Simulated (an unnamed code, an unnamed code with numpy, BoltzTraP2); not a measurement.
# MgCdTe2: Seebeck coefficient, 300 K against p-type doping, fitted and tested on a withheld row

System: MgCdTe2, 1 Mg, 1 Cd and 2 Te in the cell, space group R3m. Cell as run: a = 7.901, b = 7.901, c = 7.901 Å, angles 33.7, 33.7, 33.7°, 4 atoms. From the study “Band extrema and thermoelectric coefficients of MgCdTe2”.

Method: DFT PBEsol, scalar-relativistic, plane waves, PAW (unnamed code). Settings shared by all rows: cutoff 420 eV. Semilocal functionals usually give gaps that are too small, and light masses that are too light along with them. Spin–orbit coupling is left out, which can shift and split bands of the heavier elements.

Boltzmann transport in rigid bands with a constant relaxation time, without phonon drag. Mean of the diagonal.

Computed values, one withheld:

```
p-type doping (cm⁻³)  Seebeck coefficient, 300 K (μV/K)
            1.000e17                                  ?
            1.000e18                              576.4
            3.000e18                              482.1
            1.000e19                              379.6
            3.000e19                              288.4
            1.000e20                              195.2
            3.000e20                              123.6
            1.000e21                               64.4
```

**Question.** What Seebeck coefficient, 300 K should the row at p-type doping = 1.000e17 cm⁻³ hold? Fit a suitable law to the other rows.

**Law.** For a non-degenerate semiconductor the Seebeck coefficient moves by (k/e) ln 10 = 198 μV/K for each decade of carriers, a straight line in log10 n. Only rows with |S| over 200 μV/K (a picked bound, near the onset of degeneracy) and past any maximum of |S| are used. In symbols, S = c0 + c1 log10 n, with Seebeck coefficient, 300 K in μV/K.

**Fit.** Least squares on 4 rows: the means are 18.7385 for log10 n and 431.625 for the value; the sums about the means are Sxx = 1.22753 and Sxy = -239.492. So c1 = Sxy/Sxx = -195.101 and c0 = 431.625 − c1 × 18.7385 = 4087.52.

```
p-type doping (cm⁻³)  log10 n  computed     fit  computed − fit
            1.000e18       18     576.4  575.70            0.70
            3.000e18   18.477     482.1  482.64           -0.54
            1.000e19       19     379.6  380.60           -1.00
            3.000e19   19.477     288.4  287.54            0.86
```

The slope is -195 μV/K a decade, 98 % of the non-degenerate 198.

**Prediction.** At p-type doping = 1.000e17 cm⁻³, log10 n = 17, so the law predicts 770.80 μV/K. The computed value is 774.7 μV/K, 3.90 above the prediction (0.5 % of it). The row lies beyond the fitted rows, so this is an extrapolation. The miss is 4.9 times the rms residual of the fit, 0.79.

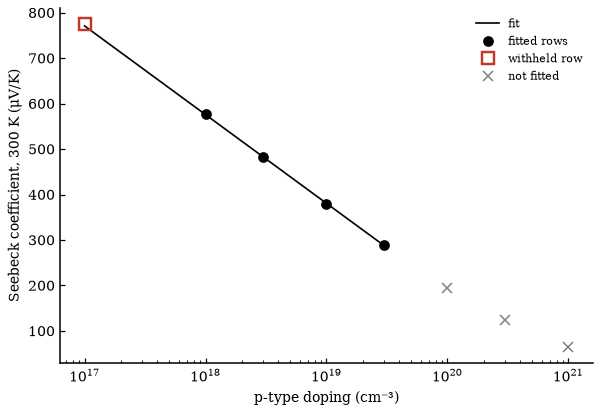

The rows, the fitted law and the withheld row.

Measured cost of this study's runs, whether or not they are used above (unnamed code, PBEsol, MgCdTe2, 4 atoms, cutoff 420 eV), all on 2 threads of Intel Xeon 6975P-C (Granite Rapids), shared host:

| run | k-mesh | dense mesh | runs | wall time |
| --- | --- | --- | --- | --- |
| SCF | 6×6×6 | – | 1 | 3.1 s |
| cell relaxation | 9×9×9 | – | 2 | 37 to 52 s each |
| SCF, dense-mesh levels and bands, from a saved state | 9×9×9 | 18×18×18 | 1 | 59 s |
| SCF and states at listed k-points, from a saved state | 9×9×9 | – | 1 | 23 s |

[Launcher and loader lines and one remark on files are left out of these logs.]

[Logs are printed without paths, hosts, clocks, repeated set-up lines and the standing remarks that a program may print on its own settings, such as how far it seeks lower states.]

[Hosts, paths, dates, database ids (printed as entryN), source tags and the programs' standing remarks are cut or masked in the printed files.]
